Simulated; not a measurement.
# Optical response of a layer of MgS (model structure), part 2 of 2

Aim: how much light one layer of MgS (model structure) absorbs, and at which energies. The cell was made here by substitution or stacking, whether or not such a phase is known.

DFT, PBE, plane-wave PAW, default files, scalar-relativistic, independent-particle optical response without local fields.

So far: Starting point; Relaxation.

## (3) Ground state and bands

The self-consistent density comes first; it also tells whether there is a gap, which decides the occupations and the need for a Drude term.

This step: DFT, PBE, plane-wave PAW, default files, scalar-relativistic, ground state.

The cell differs from the one that the last finished run ended in (c 28.785 → 17.230 Å).

Contents of input.yaml:

```yaml
crystal:
  lattice:
    - [4.4330362586, 0.0, 0.0]
    - [0.0, 4.4330362586, 0.0]
    - [0.0, 0.0, 17.23]
  atoms:
    - { symbol: S, position: [0.0, 0.0, 0.564644076] }
    - { symbol: S, position: [0.5, 0.5, 0.435355924] }
    - { symbol: Mg, position: [0.5, 0.0, 0.5] }
    - { symbol: Mg, position: [0.0, 0.5, 0.5] }
kpoints:
  mp_grid: { grid: [6, 6, 1] }
  band_path:
    path: [[0.5, 0.5, 0.0], [0.0, 0.0, 0.0], [0.0, 0.5, 0.0], [0.5, 0.5, 0.0]]
    npoints: 20
scf:
  occupations: { method: fermi_dirac, width: 0.05 }
  n_extra_bands: 8
hamiltonian:
  xc: pbe
  pseudopotentials: { kind: paw }
output:
  forces: true
  stress: true
  populations: true
  write_bands: true
```

Launch:

```bash
dft run input.yaml --threads 4 --pin off --max-ram 8192MiB --backend cpu --events-out ev --progress --plain --runs-dir out
```

Numbers of over 12 decimals in the logs are rounded to 6 here.

The log of the run:

```text
[...]
Crystal: 4 atoms, lattice volume = 338.601 Å³
Basis set: ecut = 420 eV, 6665 PW (Γ), exchange–correlation on 60×60×240 points (8 copies of the dense FFT grid, shifted against one another)
Bands: 24, of which v1, the nominal top of the filled ones, is band 16 counted from 1 (15 counted from 0)
Symmetry: 16 space group operations
[...]
k-points: 10 of 36
[...]
SCF iter   1: F=—  HF=-5656.699866 eV  |F-HF|=—  |Δ(HF+E_count)|=         —  Δρ=8.78e-4  dr2=3.78e-3  ethr=1.77e-3  ⟨swp⟩=10.0  Hψ=1550  notcnv=0  defer=3
[...]
SCF iter   6: F=-5656.703789 eV  HF=-5656.703789 eV  |F-HF|=3.74e-8  |Δ(HF+E_count)|=   2.33e-6  Δρ=3.25e-6  dr2=7.22e-8  ethr=3.13e-10  ⟨swp⟩=14.1  Hψ=1522  notcnv=0
SCF 1 converged in 6 iterations: F = -5656.703789 eV  dr2 = 7.22e-8
[...]
NSCF: frozen V_eff on 61 k-points
SCF converged after 6 iterations
Free energy (F): -5656.703789 eV
[...]
Internal energy: -5656.703789 eV  (E = F + TS)
E sigma→0 (E₀):  -5656.703789 eV
Fermi energy:    -2.127888 eV
[...]
--- Forces (eV/Å), atoms counted from 1 ---
  atom   1  S      0.00000000     0.00000000    -0.00100191
  atom   2  S      0.00000000     0.00000000     0.00100191
  atom   3  Mg     0.00000000     0.00000000    -0.00000000
  atom   4  Mg     0.00000000     0.00000000     0.00000000
  max |Σ_I F_I| component: 1.39e-17 eV/Å
--- Stress (GPa, compression-positive) ---
        0.012349       0.000000       0.000000
        0.000000       0.012349       0.000000
        0.000000       0.000000      -0.000993
  P = ⅓ Tr σ = 0.0079 GPa (0.079 kbar)
--- Band table (eV; the first three rows and the last of 10) ---
  k-point 0: bands = [... 12 lower, -5.5239, -4.6284, -4.4776, -4.4776, -0.2521, 0.4683, 0.8276, 2.3542, ... 4 higher]
  k-point 1: bands = [... 12 lower, -5.7686, -4.5551, -4.5282, -4.4177, 0.2272, 0.6824, 1.1892, 2.5169, ... 4 higher]
  k-point 2: bands = [... 12 lower, -5.5217, -4.7910, -4.4240, -4.2145, 0.6984, 0.9906, 2.3472, 2.4866, ... 4 higher]
  k-point 9: bands = [... 12 lower, -5.0193, -5.0193, -4.8623, -4.8623, 1.1800, 1.1800, 3.2959, 3.2959, ... 4 higher]
--- Löwdin populations: 4 sites ---
  site symbol       q [e]
     0      S      7.2566
     1      S      7.2566
     2     Mg      8.5687
     3     Mg      8.5687
  spilling = 0.010914 (of n_electrons = 32.000000)
```

Wall time 5 s (4 threads of Intel Xeon Platinum 8488C (Sapphire Rapids), shared host); peak memory 0.68 GiB.

Numbers from this step:

- free energy: -5656.7038 eV
- Fermi energy: -2.128 eV
- gap by band count: 3.871 eV
- electrons: 32
- symmetry operations: 16
- gap on the k-mesh: 3.871 eV
- gap on the path: 3.846 eV
- least direct gap on the path: 4.225 eV

There is a gap, 3.85 eV on the path, so no carriers' term is needed.

Electronic bands along the path, in eV, zero at the Fermi level; v1 is the highest filled band, c1 the lowest empty one:

```tsv
point	v4	v3	v2	v1	c1	c2	c3	c4
M	-2.89	-2.89	-2.73	-2.73	3.31	3.31	5.42	5.42
Γ	-3.40	-2.50	-2.35	-2.35	1.88	2.60	2.96	4.48
X	-3.02	-3.02	-2.12	-2.12	3.04	3.04	4.83	4.83
M	-2.89	-2.89	-2.73	-2.73	3.31	3.31	5.42	5.42
```

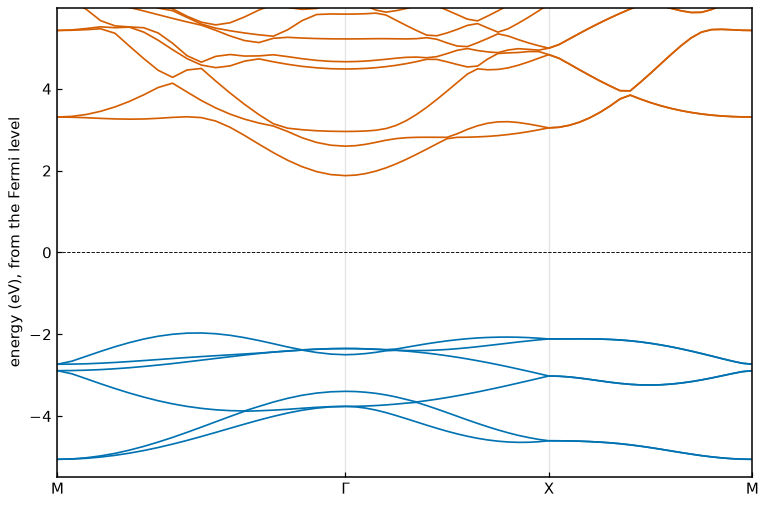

Electronic bands along the path; lines of filled and empty bands in two colours.

## (4) Spectrum

With the density converged, the vertical transitions are summed over the zone.

This step: DFT, PBE, plane-wave PAW, default files, scalar-relativistic, independent-particle optical response without local fields.

input.yaml, the sections that differ from step 3:

```yaml
kpoints:
  mp_grid: { grid: [6, 6, 1] }
scf:
  occupations: { method: fixed }
output:
  optics:
    e_range: [0, 10]
    de: 0.05
    sigma: 0.15
    nscf_kmesh: { grid: [12, 12, 1] }
    bands: { spectra_wanted_up_to: 10 }
# crystal, hamiltonian: as in step 3
```

The log of the run:

```text
[...]
Crystal: 4 atoms, lattice volume = 338.601 Å³
Basis set: ecut = 420 eV, 6665 PW (Γ)
Bands: 20, of which v1, the nominal top of the filled ones, is band 16 counted from 1 (15 counted from 0)
Symmetry: 16 space group operations
[...]
k-points: 10 of 36
[...]
SCF iter   1: F=—  HF=-5656.700774 eV  |F-HF|=—  |Δ(HF+E_count)|=         —  Δρ=8.31e-4  dr2=2.86e-3  ethr=1.77e-3  ⟨swp⟩=5.5  Hψ=988  notcnv=0  defer=19
[...]
SCF iter   8: F=-5656.703800 eV  HF=-5656.703800 eV  |F-HF|=7.28e-12  |Δ(HF+E_count)|=  3.04e-10  Δρ=4.47e-8  dr2=5.85e-12  ethr=1.00e-12  ⟨swp⟩=10.7  Hψ=1211  notcnv=0
SCF 1 converged in 8 iterations: F = -5656.703800 eV  dr2 = 5.85e-12
[...]
output.optics: what the bands over the 45 summed would add to eps1, eps2 and the energy-loss function is held between a lower and an upper bound (11 Lanczos steps). eps1, eps2 and their loss function (loss_summed_bands) are given on every row as the summed bands alone make them. Along an axis, on a row where the two bounds hold the loss function to about 1 % of the greater of itself and 0.5 % of |1/eps|, its cell (loss_completed) is given, with the completed eps1 and eps2 that it is formed of (a cell that is left empty reads nan in the table and null in the record). The two bounds hold it so along every axis on all 201 rows up to 10.000 eV. [rest of the remark cut]
SCF converged after 8 iterations
Free energy (F): -5656.703800 eV
[...]
Internal energy: -5656.703800 eV  (E = F + TS)
E sigma→0 (E₀):  -5656.703800 eV
Fermi energy:    -4.122849 eV
[...]
--- Band table (eV; the first three rows and the last of 10) ---
  k-point 0: bands = [... 12 lower, -5.5240, -4.6285, -4.4777, -4.4777, -0.2523, 0.4681, 0.8274, 2.3568]
  k-point 1: bands = [... 12 lower, -5.7687, -4.5552, -4.5283, -4.4178, 0.2270, 0.6822, 1.1890, 2.5194]
  k-point 2: bands = [... 12 lower, -5.5218, -4.7911, -4.4240, -4.2145, 0.6982, 0.9905, 2.3469, 2.4863]
  k-point 9: bands = [... 12 lower, -5.0194, -5.0194, -4.8624, -4.8624, 1.1797, 1.1797, 3.2958, 3.2958]
```

The job ended after 23 s (4 threads; peak memory 1 GiB).

This step gave:

| Property | Result |
| --- | --- |
| static polarisability along x | 1.367 Å |
| onset (0.5 % absorbance, or the direct gap if higher) | 4.225 eV |
| strongest absorbance peak | 7.661 eV |
| peak absorbance | 15.41 % |
| least direct gap on the mesh | 4.225 eV |
| bands summed | 45 |
| spectra valid up to | 13.48 eV |
| program's estimate of the k-sum error in Im epsilon | 0.07 % |
| electrons in the f-sum | 13.46 |

The absorbance of the free sheet, E ∥ x or y has structure finer than the step of the table below, so its rows give means over 0.5 eV, whole bins alone (the curve runs from 0 to 10 eV). Peaks (eV: height): 6.40: 15.2, 7.10: 13.7, 7.65: 15.4.

Table of absorbance of the free sheet, E ∥ x or y by photon energy; means over each step:

```tsv
photon energy (eV)	absorbance of the free sheet, E ∥ x or y (%)
3.5	0
4.0	0.298
4.5	2.40
5.0	4.64
5.5	7.06
6.0	13.8
6.5	13.8
7.0	12.5
7.5	12.7
8.0	12.6
8.5	10.8
9.0	6.09
9.5	3.42
```

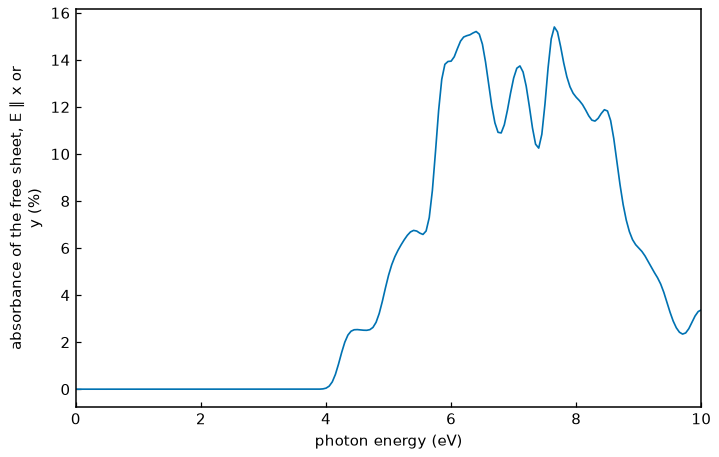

Absorbance of the free sheet, E ∥ x or y against photon energy.

The Im polarisability per area, E ∥ x or y has structure finer than the step of the table below, so its rows give means over 1 eV, whole bins alone (the curve runs from 0 to 10 eV). Peaks (eV: height): 6.2: 4.50, 7.1: 3.55, 7.7: 3.77.

The Im polarisability per area, E ∥ x or y by photon energy; means over each step:

```tsv
photon energy (eV)	Im polarisability per area, E ∥ x or y (Å)
3	0
4	0.265
5	1.51
6	3.78
7	3.13
8	2.93
9	1.27
```

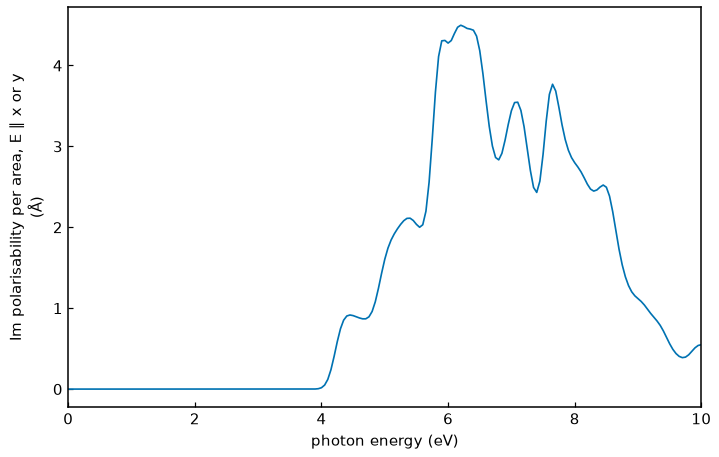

Im polarisability per area, E ∥ x or y against photon energy.

Table of Re polarisability per area, E ∥ x or y by photon energy:

```tsv
photon energy (eV)	Re polarisability per area, E ∥ x or y (Å)
0.0	1.37
0.5	1.38
1.0	1.40
1.5	1.44
2.0	1.51
2.5	1.61
3.0	1.76
3.5	2.01
4.0	2.55
4.5	2.71
5.0	3.25
5.5	2.85
6.0	2.24
6.5	-0.0866
7.0	0.239
7.5	0.304
8.0	-1.34
8.5	-1.85
9.0	-1.83
9.5	-1.58
10.0	-1.06
```

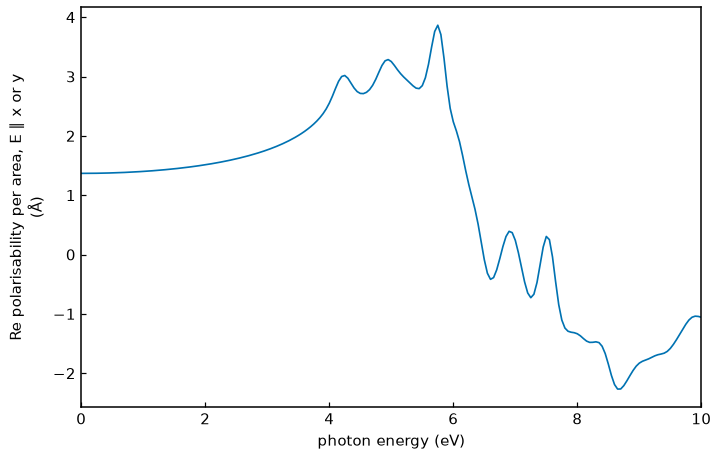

Re polarisability per area, E ∥ x or y against photon energy.

## (5) Static response with local fields

Perturbation theory gives the static response with local fields and the functional's kernel, and it needs no empty bands.

This step: DFT, PBE, plane-wave PAW, default files, scalar-relativistic, static field response by perturbation theory with local fields.

input.yaml, the sections that differ from step 4:

```yaml
crystal:
  lattice:
    - [4.4330362586, 0.0, 0.0]
    - [0.0, 4.4330362586, 0.0]
    - [0.0, 0.0, 17.23]
  atoms:
    - { symbol: S, position: [0.0, 0.0, 0.564644076] }
    - { symbol: S, position: [0.5, 0.5, 0.435355924] }
    - { symbol: Mg, position: [0.5, 0.0, 0.5] }
    - { symbol: Mg, position: [0.0, 0.5, 0.5] }
  periodic: [true, true, false]
dielectric: {}
# kpoints, scf, hamiltonian: as in step 4
# output: removed
```

The log of the run:

```text
[...]
Warning: crystal.symmetry: narrowed to the stabiliser of the run's FFT grids — unitary ops 16 → 8. A dielectric: run reduces its k-points by its symmetry operations and, unless it solves one direction alone, fills in the field directions that it does not solve by them, which is exact only for operations that map its FFT grids onto themselves: under any other, a row that it fills in would bear another direction's share of the grids' error, or an atom's Born charges a like atom's. Excluded: 8 operations. The run can therefore solve more perturbations, solve them on more k-points, or both, and cost more. [rest of the remark cut]
[...]
Crystal: 4 atoms, lattice volume = 555.267 Å³
Basis set: ecut = 420 eV, 10959 PW (Γ), exchange–correlation on 60×60×384 points (8 copies of the dense FFT grid, shifted against one another)
Bands: 20, of which v1, the nominal top of the filled ones, is band 16 counted from 1 (15 counted from 0)
Symmetry: 16 space group operations
k-points: 16 of 36 (irreducible under 2 space group operations, time reversal used)
[...]
SCF iter   1: F=—  HF=-5656.699623 eV  |F-HF|=—  |Δ(HF+E_count)|=         —  Δρ=6.55e-4  dr2=3.18e-3  ethr=1.77e-3  ⟨swp⟩=7.6  Hψ=1702  notcnv=0  defer=32
[...]
SCF iter   8: F=-5656.703788 eV  HF=-5656.703788 eV  |F-HF|=3.37e-11  |Δ(HF+E_count)|=  1.58e-10  Δρ=5.05e-8  dr2=2.00e-11  ethr=1.00e-12  ⟨swp⟩=18.8  Hψ=2116  notcnv=0
SCF 1 converged in 8 iterations: F = -5656.703788 eV  dr2 = 2.00e-11
[...]
DFPT response loops at Γ: preconditioner auto → none (the input reference at scf.mixing.eps_inf says where Resta's filter doesn't serve); β = 0.50; Broyden in place of MSR1
── the response to a field inside a basis, on 6×6×1 k-points: an SCF that follows is theirs, and a resumed run solves both again ──
Bands: 17, of which v1, the nominal top of the filled ones, is band 16 counted from 1 (15 counted from 0)
k-points: 6 of 36 (irreducible under 8 space group operations)
[...]
Eigensolver: Dense (6 Hₖ)
SCF iter   1: F=—  HF=-5656.699953 eV  |F-HF|=—  |Δ(HF+E_count)|=         —  Δρ=4.61e-5  dr2=2.65e-6  ethr=1.00e-1
[...]
SCF iter   3: F=-5656.699956 eV  HF=-5656.699956 eV  |F-HF|=3.05e-8  |Δ(HF+E_count)|=   1.00e-6  Δρ=2.20e-6  dr2=4.09e-8  ethr=2.12e-9
SCF 1 converged in 3 iterations: F = -5656.699956 eV  dr2 = 4.09e-8
[...]
SCF converged after 8 iterations
Free energy (F): -5656.703788 eV
[...]
Internal energy: -5656.703788 eV  (E = F + TS)
E sigma→0 (E₀):  -5656.703788 eV
Fermi energy:    -6.818847 eV
[...]
--- Band table (eV; the first three rows and the last of 16) ---
  k-point 0: bands = [... 12 lower, -8.2199, -7.3245, -7.1737, -7.1737, -2.9482, -2.2279, -1.8685, -0.4008]
  k-point 1: bands = [... 12 lower, -8.4647, -7.2512, -7.2243, -7.1138, -2.4688, -2.0138, -1.5070, -0.2295]
  k-point 2: bands = [... 12 lower, -8.2178, -7.4871, -7.1200, -6.9105, -1.9978, -1.7055, -0.3457, -0.2099]
  k-point 15: bands = [... 12 lower, -7.7154, -7.7154, -7.5584, -7.5584, -1.5162, -1.5162, 0.5998, 0.5998]
--- Dielectric response (ions clamped): 3 representative field directions + reference, inside a basis on a mesh of 36 k-points (Σ response iterations 15) ---
  ε∞ (high-frequency dielectric tensor):
        1.519991    -0.000000    -0.000000
       -0.000000     1.519991    -0.000000
       -0.000000    -0.000000     1.126892
  α∞ (the layer's polarisability for a field applied outside it; Å, Gaussian; ε∞ is over the cell's 28.255 Å):
        1.169191    -0.000000    -0.000000
       -0.000000     1.169191    -0.000000
       -0.000000    -0.000000     0.285314
  Born effective charges Z* (e; rows j = field, columns β = displacement):
    site 0:
        -2.11348   -0.00000    0.00000
        -0.00000   -2.11348   -0.00000
         0.00000   -0.00000   -0.30553
    site 1:
        -2.11348   -0.00000   -0.00000
        -0.00000   -2.11348    0.00000
        -0.00000    0.00000   -0.30553
    site 2:
         2.11348    0.00000   -0.00000
         0.00000    2.11348    0.00000
         0.00000    0.00000    0.30553
    site 3:
         2.11348    0.00000   -0.00000
         0.00000    2.11348    0.00000
        -0.00000    0.00000    0.30553
  Z* charge neutrality: 1.249e-3 e pre-enforcement
  solved inside a basis spanned on kpoints, on 6×6×1 k-points, its susceptibility summed on 10×10×1: ε∞ is read to err by 2.0e-3, Z* by 1.2e-2 e (field_mesh: kpoints solves on kpoints); Z* is corrected for what the basis lacks
```

It took 44 s on 4 threads; peak memory 1.5 GiB; 2.5 min of CPU time.

Numbers from this step:

```
static polarisability along x : 1.169 Å
```

Polarisability per area with local fields (Å):

```
1.17 0.00 0.00
0.00 1.17 0.00
0.00 0.00 0.29
```

Diagonal elements. Born, by row:

```tsv
atom	Z*xx (e)	Z*yy (e)	Z*zz (e)
S1	-2.113	-2.113	-0.306
S2	-2.113	-2.113	-0.306
Mg3	2.113	2.113	0.306
Mg4	2.113	2.113	0.306
```

The principal values of the polarisability per area with local fields are 0.29, 1.17 and 1.17 Å.

## (6) What came out

| Item | Value |
| --- | --- |
| gap on the path | 3.85 eV |
| least direct gap on the path | 4.23 eV |
| static polarisability along x | 1.37 Å |
| onset (0.5 % absorbance, or the direct gap if higher) | 4.23 eV |
| strongest absorbance peak | 7.66 eV |
| peak absorbance | 15.4 % |
| static polarisability along x (static response with local fields) | 1.17 Å |

What this shows: At this level (PBE, independent particles) the MgS sheet has a static in-plane polarisability of 1.37 Å (1.17 Å with local fields) and absorbs 0.0 % of green light at normal incidence. The gap is indirect (3.85 eV), so absorption without phonons can begin only at the direct gap of 4.23 eV. Lines 0.15 eV wide carry a tail of absorption under the direct gap, past the threshold already at 4.13 eV. In the base run the highest peak of the absorbance is 15.4 % of normally incident light, at 7.66 eV (E ∥ x, up to 10 eV). With local fields and the functional's kernel the static response is 1.17 against 1.37 for independent particles (-14 %). In the base spectrum excitons and phonon-assisted transitions are missing, and so are local fields; PBE gaps are as a rule too small, which pulls the onset down and the polarisability up. In the base run ε includes the program's bounded estimate of what the bands above those summed add. In the base run the cell is 17.2 Å high, and the in-plane polarisability is (ε − 1) times that height over 4π; a run in another cell uses its own height.

[Logs are printed without paths, hosts, clocks, repeated set-up lines and the standing remarks that a program may print on its own settings, such as how far it seeks lower states.]

[Hosts, paths, dates, database ids (printed as entryN), source tags and the programs' standing remarks are cut or masked in the printed files.]
